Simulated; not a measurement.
# GaN (P6_3mc): the host for defect calculations, part 3 of 3

Aim: the runs on the perfect crystal GaN (P6_3mc) that a defect calculation needs first.

Plane-wave PAW DFT, r2SCAN; relaxation of the host's cell and atoms; PAW set soft_1 (the session's first sound run).

So far. Step 3 (Dielectric tensors of the host): The principal values of the electronic dielectric tensor are 5.83, 5.83 and 6.02. The principal values of the static dielectric tensor are 10.10, 10.10 and 11.19.

## 7. Defect free supercell relaxed from displaced atoms

This step: plane-wave PAW DFT, r2SCAN; relaxation of the defect-free supercell from random displacements, a test of the host's stability; PAW set soft_1.

The input, pristine.rattled/input.yaml:

```yaml
crystal:
  lattice:
    - [9.5498176343, 0.0, 0.0]
    - [-4.7749088171, 8.2703846728, 0.0]
    - [0.0, 0.0, 10.3676632292]
  atoms:
    - { symbol: Ga, position: [0.2222222222, 0.1111111111, 0.249553118] }
    - { symbol: Ga, position: [0.1111111111, 0.2222222222, 0.499553118] }
    - { symbol: "N", position: [0.2222222222, 0.1111111111, 0.437946882] }
    - { symbol: "N", position: [0.1111111111, 0.2222222222, 0.187946882] }
    - { symbol: Ga, position: [0.2222222222, 0.1111111111, 0.749553118] }
    - { symbol: Ga, position: [0.1111111111, 0.2222222222, 0.999553118] }
    - { symbol: "N", position: [0.2222222222, 0.1111111111, 0.937946882] }
    - { symbol: "N", position: [0.1111111111, 0.2222222222, 0.687946882] }
    - { symbol: Ga, position: [0.2222222222, 0.4444444444, 0.249553118] }
    - { symbol: Ga, position: [0.1111111111, 0.5555555556, 0.499553118] }
    - { symbol: "N", position: [0.2222222222, 0.4444444444, 0.437946882] }
    - { symbol: "N", position: [0.1111111111, 0.5555555556, 0.187946882] }
    - { symbol: Ga, position: [0.2222222222, 0.4444444444, 0.749553118] }
    - { symbol: Ga, position: [0.1111111111, 0.5555555556, 0.999553118] }
    - { symbol: "N", position: [0.2222222222, 0.4444444444, 0.937946882] }
    - { symbol: "N", position: [0.1111111111, 0.5555555556, 0.687946882] }
    - { symbol: Ga, position: [0.2222222222, 0.7777777778, 0.249553118] }
    - { symbol: Ga, position: [0.1111111111, 0.8888888889, 0.499553118] }
    - { symbol: "N", position: [0.2222222222, 0.7777777778, 0.437946882] }
    - { symbol: "N", position: [0.1111111111, 0.8888888889, 0.187946882] }
    - { symbol: Ga, position: [0.2222222222, 0.7777777778, 0.749553118] }
    - { symbol: Ga, position: [0.1111111111, 0.8888888889, 0.999553118] }
    - { symbol: "N", position: [0.2222222222, 0.7777777778, 0.937946882] }
    - { symbol: "N", position: [0.1111111111, 0.8888888889, 0.687946882] }
    - { symbol: Ga, position: [0.5555555556, 0.1111111111, 0.249553118] }
    - { symbol: Ga, position: [0.4444444444, 0.2222222222, 0.499553118] }
    - { symbol: "N", position: [0.5555555556, 0.1111111111, 0.437946882] }
    - { symbol: "N", position: [0.4444444444, 0.2222222222, 0.187946882] }
    - { symbol: Ga, position: [0.5555555556, 0.1111111111, 0.749553118] }
    - { symbol: Ga, position: [0.4444444444, 0.2222222222, 0.999553118] }
    - { symbol: "N", position: [0.5555555556, 0.1111111111, 0.937946882] }
    - { symbol: "N", position: [0.4444444444, 0.2222222222, 0.687946882] }
    - { symbol: Ga, position: [0.5555555556, 0.4444444444, 0.249553118] }
    - { symbol: Ga, position: [0.4444444444, 0.5555555556, 0.499553118] }
    - { symbol: "N", position: [0.5555555556, 0.4444444444, 0.437946882] }
    - { symbol: "N", position: [0.4444444444, 0.5555555556, 0.187946882] }
    - { symbol: Ga, position: [0.5555555556, 0.4444444444, 0.749553118] }
    - { symbol: Ga, position: [0.4444444444, 0.5555555556, 0.999553118] }
    - { symbol: "N", position: [0.5555555556, 0.4444444444, 0.937946882] }
    - { symbol: "N", position: [0.4444444444, 0.5555555556, 0.687946882] }
    - { symbol: Ga, position: [0.5555555556, 0.7777777778, 0.249553118] }
    - { symbol: Ga, position: [0.4444444444, 0.8888888889, 0.499553118] }
    - { symbol: "N", position: [0.5555555556, 0.7777777778, 0.437946882] }
    - { symbol: "N", position: [0.4444444444, 0.8888888889, 0.187946882] }
    - { symbol: Ga, position: [0.5555555556, 0.7777777778, 0.749553118] }
    - { symbol: Ga, position: [0.4444444444, 0.8888888889, 0.999553118] }
    - { symbol: "N", position: [0.5555555556, 0.7777777778, 0.937946882] }
    - { symbol: "N", position: [0.4444444444, 0.8888888889, 0.687946882] }
    - { symbol: Ga, position: [0.8888888889, 0.1111111111, 0.249553118] }
    - { symbol: Ga, position: [0.7777777778, 0.2222222222, 0.499553118] }
    - { symbol: "N", position: [0.8888888889, 0.1111111111, 0.437946882] }
    - { symbol: "N", position: [0.7777777778, 0.2222222222, 0.187946882] }
    - { symbol: Ga, position: [0.8888888889, 0.1111111111, 0.749553118] }
    - { symbol: Ga, position: [0.7777777778, 0.2222222222, 0.999553118] }
    - { symbol: "N", position: [0.8888888889, 0.1111111111, 0.937946882] }
    - { symbol: "N", position: [0.7777777778, 0.2222222222, 0.687946882] }
    - { symbol: Ga, position: [0.8888888889, 0.4444444444, 0.249553118] }
    - { symbol: Ga, position: [0.7777777778, 0.5555555556, 0.499553118] }
    - { symbol: "N", position: [0.8888888889, 0.4444444444, 0.437946882] }
    - { symbol: "N", position: [0.7777777778, 0.5555555556, 0.187946882] }
    - { symbol: Ga, position: [0.8888888889, 0.4444444444, 0.749553118] }
    - { symbol: Ga, position: [0.7777777778, 0.5555555556, 0.999553118] }
    - { symbol: "N", position: [0.8888888889, 0.4444444444, 0.937946882] }
    - { symbol: "N", position: [0.7777777778, 0.5555555556, 0.687946882] }
    - { symbol: Ga, position: [0.8888888889, 0.7777777778, 0.249553118] }
    - { symbol: Ga, position: [0.7777777778, 0.8888888889, 0.499553118] }
    - { symbol: "N", position: [0.8888888889, 0.7777777778, 0.437946882] }
    - { symbol: "N", position: [0.7777777778, 0.8888888889, 0.187946882] }
    - { symbol: Ga, position: [0.8888888889, 0.7777777778, 0.749553118] }
    - { symbol: Ga, position: [0.7777777778, 0.8888888889, 0.999553118] }
    - { symbol: "N", position: [0.8888888889, 0.7777777778, 0.937946882] }
    - { symbol: "N", position: [0.7777777778, 0.8888888889, 0.687946882] }
basis:
  ecutwfc: 500
  xc_grid: 2
hamiltonian:
  xc: r2scan
  pseudopotentials: { kind: paw, paw: { folder: soft_1 } }
kpoints:
  mp_grid: { grid: [1, 1, 1], shift: [0.25, 0.25, 0.25] }
scf:
  occupations: { method: fermi_dirac, width: 0.01 }
  max_iter: 80
output:
  forces: true
relax:
  f_tol: 0.01
  max_steps: 120
  random_displacement: { amplitude: 0.08, seed: 6210 }
checkpoint:
  write: "../pristine.rattled.run"
  compress: false
  write_wavefunctions: false
  write_every: 100000
```

Run with:

```bash
$ dft run input.yaml --threads 4 --pin off --max-ram 15073MiB --backend cpu --events-out ev --progress --plain --runs-dir out
```

Numbers of over 12 decimals in the logs are rounded to 6 here.

The program printed:

```text
[...]
Crystal: 72 atoms, lattice volume = 818.845 Å³
Basis set: ecut = 500 eV, 20899 PW (Γ), exchange–correlation on 144×144×160 points (8 copies of the dense FFT grid, shifted against one another)
Bands: 396, of which v1, the nominal top of the filled ones, is band 324 counted from 1 (323 counted from 0)
Symmetry: 1 space group operations
k-points: 1
[...]
SCF iter   1: F=—  HF=-150364.561316 eV  |F-HF|=—  |Δ(HF+E_count)|=         —  Δρ=1.16e-1  dr2=8.91e1  dr2_τ=1.04e1  ethr=3.10e-3  ⟨swp⟩=5.0  Hψ=1226  notcnv=0  defer=22
[...]
SCF iter  10: F=-150347.340380 eV  HF=-150347.340380 eV  |F-HF|=3.09e-7  |Δ(HF+E_count)|=   1.06e-7  Δρ=7.76e-6  dr2=3.91e-7  dr2_τ=2.99e-8  ethr=3.86e-10  ⟨swp⟩=4.0  Hψ=1048  notcnv=0
SCF 1 converged in 10 iterations: F = -150347.340380 eV  dr2 = 3.91e-7
[...]
relax step   1: F+E_penalty+E_count = -150347.34038002 eV  Δ(F+E_penalty+E_count) = +0.000e0 eV  max|allowed force component| = 3.253e0 eV/Å  Δτ_max = 0.0000 Å  (10 SCF iters, dr2 threshold 2.50e-6 eV, accepted)
[...]
relax step   2: F+E_penalty+E_count = -150350.62328939 eV  Δ(F+E_penalty+E_count) = -3.283e0 eV  max|allowed force component| = 1.619e0 eV/Å  Δτ_max = 0.0861 Å  (7 SCF iters, dr2 threshold 1.00e-4 eV, accepted)
relax step   3: F+E_penalty+E_count = -150351.68091624 eV  Δ(F+E_penalty+E_count) = -1.058e0 eV  max|allowed force component| = 2.662e-2 eV/Å  Δτ_max = 0.0763 Å  (6 SCF iters, dr2 threshold 1.00e-4 eV, accepted)
relax step   4: F+E_penalty+E_count = -150351.68094314 eV  Δ(F+E_penalty+E_count) = -2.689e-5 eV  max|allowed force component| = 2.709e-2 eV/Å  Δτ_max = 0.0000 Å  (5 SCF iters, accepted)
relax step   5: F+E_penalty+E_count = -150351.67630945 eV  Δ(F+E_penalty+E_count) = +4.634e-3 eV  max|allowed force component| = 5.330e-2 eV/Å  Δτ_max = 0.0127 Å  (7 SCF iters, rejected (line search))
SCF iter   1: F=—  HF=-150351.672808 eV  |F-HF|=—  |Δ(HF+E_count)|=         —  Δρ=1.87e-3  dr2=9.25e-3  dr2_τ=3.12e-2  ethr=1.44e-5  ⟨swp⟩=3.0  Hψ=776  notcnv=0  defer=45
[...]
SCF iter   7: F=-150351.681447 eV  HF=-150351.681447 eV  |F-HF|=5.41e-8  |Δ(HF+E_count)|=   1.65e-7  Δρ=2.90e-6  dr2=5.53e-8  dr2_τ=8.36e-9  ethr=1.54e-11  ⟨swp⟩=4.0  Hψ=1229  notcnv=0
SCF 6 converged in 7 iterations: F = -150351.681447 eV  dr2 = 5.53e-8
relax step   6: F+E_penalty+E_count = -150351.68144740 eV  Δ(F+E_penalty+E_count) = -5.043e-4 eV  max|allowed force component| = 4.235e-3 eV/Å  Δτ_max = 0.0030 Å  (7 SCF iters, accepted)
[...]
SCF iter   2: F=-150351.681447 eV  HF=-150351.681447 eV  |F-HF|=3.49e-9  |Δ(HF+E_count)|=   1.43e-8  Δρ=9.67e-7  dr2=4.33e-9  dr2_τ=1.32e-9  ethr=8.54e-12  ⟨swp⟩=3.0  Hψ=1048  notcnv=0
SCF 7 converged in 2 iterations: F = -150351.681447 eV  dr2 = 4.33e-9
SCF converged after 2 iterations
Free energy (F): -150351.681447 eV
[...]
Internal energy: -150351.681447 eV  (E = F + TS)
E sigma→0 (E₀):  -150351.681447 eV
Fermi energy:    11.225827 eV
[...]
--- Forces (eV/Å), atoms counted from 1 ---
  atom   1  Ga     0.00202952    -0.00060583    -0.00297352
  atom   2  Ga    -0.00138170    -0.00269855     0.00092686
  atom   3  N      0.00038106     0.00054074     0.00043916
  atom   4  N     -0.00000943     0.00029728    -0.00029311
  atom   5  Ga    -0.00266100     0.00061746     0.00263709
  atom   6  Ga    -0.00055354    -0.00067565    -0.00087841
  atom   7  N      0.00105531    -0.00038283     0.00075789
  atom   8  N     -0.00163077    -0.00068699     0.00084792
  atom   9  Ga     0.00086807    -0.00003860    -0.00304575
  atom  10  Ga     0.00016982     0.00112341     0.00221939
  atom  11  N     -0.00009020     0.00021663     0.00009283
  atom  12  N      0.00096111     0.00098475     0.00029990
  atom  13  Ga    -0.00069782     0.00065568     0.00443504
  atom  14  Ga    -0.00046655    -0.00084512    -0.00207797
  atom  15  N     -0.00016716     0.00044751    -0.00016299
  atom  16  N      0.00051342    -0.00158770     0.00023275
  atom  17  Ga    -0.00121130    -0.00022248    -0.00229970
  atom  18  Ga    -0.00011302    -0.00106988     0.00006272
  atom  19  N     -0.00110799     0.00070986     0.00037078
  atom  20  N     -0.00164039     0.00067463     0.00116303
  atom  21  Ga     0.00149978    -0.00027997     0.00238360
  atom  22  Ga    -0.00050553     0.00009881    -0.00206099
  atom  23  N      0.00032743     0.00063477     0.00102962
  atom  24  N      0.00035060     0.00014999     0.00085708
  atom  25  Ga    -0.00026489     0.00054264    -0.00008802
  atom  26  Ga     0.00180847    -0.00228224    -0.00131253
  atom  27  N      0.00004154    -0.00037975     0.00054160
  atom  28  N     -0.00078480     0.00075319     0.00019976
  atom  29  Ga     0.00284082    -0.00060854     0.00176133
  atom  30  Ga    -0.00165114    -0.00003816     0.00085491
  atom  31  N      0.00052894     0.00060129     0.00084546
  atom  32  N      0.00102427    -0.00018414     0.00107510
  atom  33  Ga     0.00113800     0.00020638    -0.00363669
  atom  34  Ga     0.00045441     0.00291483     0.00266650
  atom  35  N     -0.00013734    -0.00031616     0.00060844
  atom  36  N      0.00014143     0.00000611     0.00121108
  atom  37  Ga    -0.00195140     0.00082308     0.00304366
  atom  38  Ga    -0.00157427    -0.00106123    -0.00033304
  atom  39  N      0.00101575     0.00097676     0.00074188
  atom  40  N     -0.00020371    -0.00005079    -0.00072959
[...]
atom  61  Ga     0.00160064    -0.00028870     0.00220432
  atom  62  Ga     0.00106816    -0.00080013     0.00006970
  atom  63  N      0.00089280     0.00003577     0.00058716
  atom  64  N      0.00019273    -0.00112070    -0.00064388
  atom  65  Ga    -0.00013830    -0.00133744    -0.00234254
  atom  66  Ga     0.00063933     0.00085017     0.00242161
  atom  67  N      0.00076657    -0.00050514    -0.00088847
  atom  68  N      0.00030391     0.00091584     0.00142529
  atom  69  Ga    -0.00075914     0.00131333     0.00136947
  atom  70  Ga     0.00017448    -0.00039779    -0.00252590
  atom  71  N     -0.00016509     0.00081950     0.00119638
  atom  72  N     -0.00089267    -0.00087688    -0.00091771
  max |Σ_I F_I| component: 1.43e-2 eV/Å
--- Relaxed structure (6 steps of the walk, 5 accepted, 0 SCFs on fresh bases) ---
  F+E_penalty+E_count = -150351.68144740 eV   max|allowed force component| = 4.235e-3 eV/Å
  atoms:
    - { symbol: Ga, position: [0.222223, 0.110812, 0.250553] }
    - { symbol: Ga, position: [0.110757, 0.222306, 0.500535] }
    - { symbol: N, position: [0.221835, 0.111167, 0.438960] }
    - { symbol: N, position: [0.111110, 0.221907, 0.188962] }
    - { symbol: Ga, position: [0.222244, 0.110800, 0.750522] }
    - { symbol: Ga, position: [0.110750, 0.222301, 1.000535] }
    - { symbol: N, position: [0.221835, 0.111167, 0.938948] }
    - { symbol: N, position: [0.111124, 0.221905, 0.688947] }
    - { symbol: Ga, position: [0.222228, 0.444143, 0.250547] }
    - { symbol: Ga, position: [0.110734, 0.555617, 0.500527] }
    - { symbol: N, position: [0.221835, 0.444499, 0.438955] }
    - { symbol: N, position: [0.111102, 0.555232, 0.188967] }
    - { symbol: Ga, position: [0.222234, 0.444141, 0.750507] }
    - { symbol: Ga, position: [0.110749, 0.555631, 1.000545] }
    - { symbol: N, position: [0.221843, 0.444505, 0.938946] }
    - { symbol: N, position: [0.111109, 0.555249, 0.688945] }
    - { symbol: Ga, position: [0.222243, 0.777473, 0.250555] }
    - { symbol: Ga, position: [0.110747, 0.888962, 0.500534] }
    - { symbol: N, position: [0.221842, 0.777827, 0.438961] }
    - { symbol: N, position: [0.111121, 0.888567, 0.188968] }
    - { symbol: Ga, position: [0.222232, 0.777481, 0.750519] }
    - { symbol: Ga, position: [0.110750, 0.888958, 1.000552] }
    - { symbol: N, position: [0.221840, 0.777835, 0.938947] }
    - { symbol: N, position: [0.111108, 0.888570, 0.688944] }
    - { symbol: Ga, position: [0.555562, 0.110807, 0.250540] }
    - { symbol: Ga, position: [0.444070, 0.222304, 0.500536] }
    - { symbol: N, position: [0.555168, 0.111173, 0.438957] }
    - { symbol: N, position: [0.444438, 0.221898, 0.188959] }
    - { symbol: Ga, position: [0.555556, 0.110817, 0.750521] }
    - { symbol: Ga, position: [0.444082, 0.222290, 1.000531] }
    - { symbol: N, position: [0.555170, 0.111167, 0.938947] }
    - { symbol: N, position: [0.444439, 0.221910, 0.688940] }
    - { symbol: Ga, position: [0.555560, 0.444139, 0.250547] }
    - { symbol: Ga, position: [0.444062, 0.555603, 0.500518] }
    - { symbol: N, position: [0.555172, 0.444501, 0.438955] }
    - { symbol: N, position: [0.444438, 0.555237, 0.188952] }
    - { symbol: Ga, position: [0.555575, 0.444140, 0.750516] }
    - { symbol: Ga, position: [0.444090, 0.555637, 1.000527] }
    - { symbol: N, position: [0.555163, 0.444494, 0.938941] }
    - { symbol: N, position: [0.444447, 0.555234, 0.688942] }
    - { symbol: Ga, position: [0.555559, 0.777473, 0.250545] }
    - { symbol: Ga, position: [0.444076, 0.888957, 0.500530] }
    - { symbol: N, position: [0.555167, 0.777821, 0.438959] }
    - { symbol: N, position: [0.444440, 0.888572, 0.188963] }
    - { symbol: Ga, position: [0.555567, 0.777471, 0.750511] }
    - { symbol: Ga, position: [0.444084, 0.888965, 1.000538] }
    - { symbol: N, position: [0.555172, 0.777846, 0.938943] }
    - { symbol: N, position: [0.444454, 0.888582, 0.688944] }
    - { symbol: Ga, position: [0.888909, 0.110825, 0.250543] }
    - { symbol: Ga, position: [0.777407, 0.222292, 0.500533] }
    - { symbol: N, position: [0.888515, 0.111175, 0.438962] }
    - { symbol: N, position: [0.777776, 0.221898, 0.188968] }
    - { symbol: Ga, position: [0.888898, 0.110799, 0.750530] }
    - { symbol: Ga, position: [0.777411, 0.222291, 1.000547] }
    - { symbol: N, position: [0.888494, 0.111160, 0.938957] }
    - { symbol: N, position: [0.777778, 0.221908, 0.688956] }
    - { symbol: Ga, position: [0.888905, 0.444145, 0.250550] }
    - { symbol: Ga, position: [0.777397, 0.555611, 0.500543] }
    - { symbol: N, position: [0.888502, 0.444497, 0.438970] }
    - { symbol: N, position: [0.777780, 0.555238, 0.188958] }
    - { symbol: Ga, position: [0.888895, 0.444144, 0.750529] }
    - { symbol: Ga, position: [0.777402, 0.555630, 1.000535] }
    - { symbol: N, position: [0.888501, 0.444503, 0.938956] }
    - { symbol: N, position: [0.777779, 0.555246, 0.688957] }
    - { symbol: Ga, position: [0.888907, 0.777481, 0.250557] }
    - { symbol: Ga, position: [0.777405, 0.888955, 0.500523] }
    - { symbol: N, position: [0.888503, 0.777830, 0.438971] }
    - { symbol: N, position: [0.777773, 0.888568, 0.188966] }
    - { symbol: Ga, position: [0.888904, 0.777474, 0.750532] }
    - { symbol: Ga, position: [0.777409, 0.888958, 1.000553] }
    - { symbol: N, position: [0.888508, 0.777835, 0.938953] }
    - { symbol: N, position: [0.777787, 0.888574, 0.688951] }
```

Run time: 2.9 min. Hardware: 4 threads of Arm Neoverse V1, shared host; peak memory 2.5 GiB.

Step by step:

```tsv
step	energy less that of the first step (eV)	largest force component (eV/Å)
1	0.0000	3.2534
2	-3.2829	1.6194
3	-4.3405	0.0266
4	-4.3406	0.0271
5	-4.3359	0.0533
6	-4.3411	0.0042
```

Relaxation step 5 was tried and not accepted.

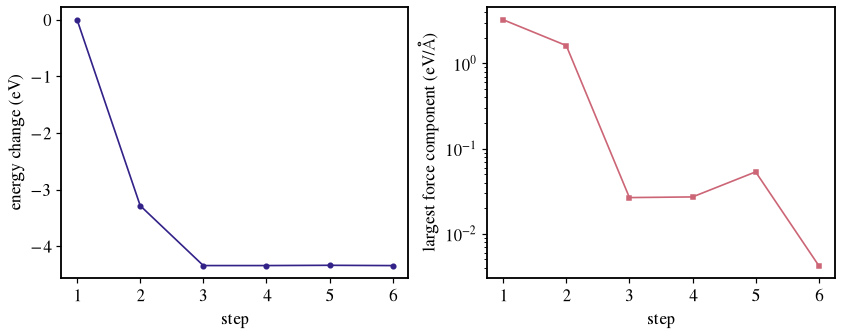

Energy and largest force along the relaxation.

The relaxation ends 60 meV an atom lower than the displaced start, with a largest force component of 0.0042 eV/Å.

## 8. Summary of results

```yaml
primitive_cell_vectors_lengths: 3.183, 3.183, 5.184 Å
electronic_dielectric_constant: principal values (5.83, 5.83, 6.02)
static_dielectric_constant: principal values (10.10, 10.10, 11.19)
gap_on_the_k_mesh_of_the_response_run_pbesol: 1.88 eV
supercell_relaxed_in_its_symmetry_less_the_displaced_and_relaxed_one: 0.000 eV
energy_an_atom_at_one_point_at_less_that_on_the_dense_mesh: -0.023 eV
```

**Reading.** Step 7: The energy fell by 4.341 eV from the randomly displaced start; the atoms end within 0.005 Å of the sites as typed, once the mean shift is taken out. The displaced cell ends within 0.01 eV of the symmetric one relaxed in its symmetry, so no lower structure shows in this supercell. The k-mesh can miss the band edges, so this gap is an upper bound at this level. All at zero temperature.

[Logs are printed without paths, hosts, clocks, repeated set-up lines and the standing remarks that a program may print on its own settings, such as how far it seeks lower states.]

[Hosts, paths, dates, database ids (printed as entryN), source tags and the programs' standing remarks are cut or masked in the printed files.]

[Runs of the host that timed out are not shown.]

[For some hosts the program warned that the k-mesh of the response run may be too coarse for force constants and the static dielectric constant; such warnings are not always shown.]

[The program warned that the k-mesh of a response run behind this text may be too coarse: force constants, and the static dielectric constant and all else formed from them, are not shown converged.]
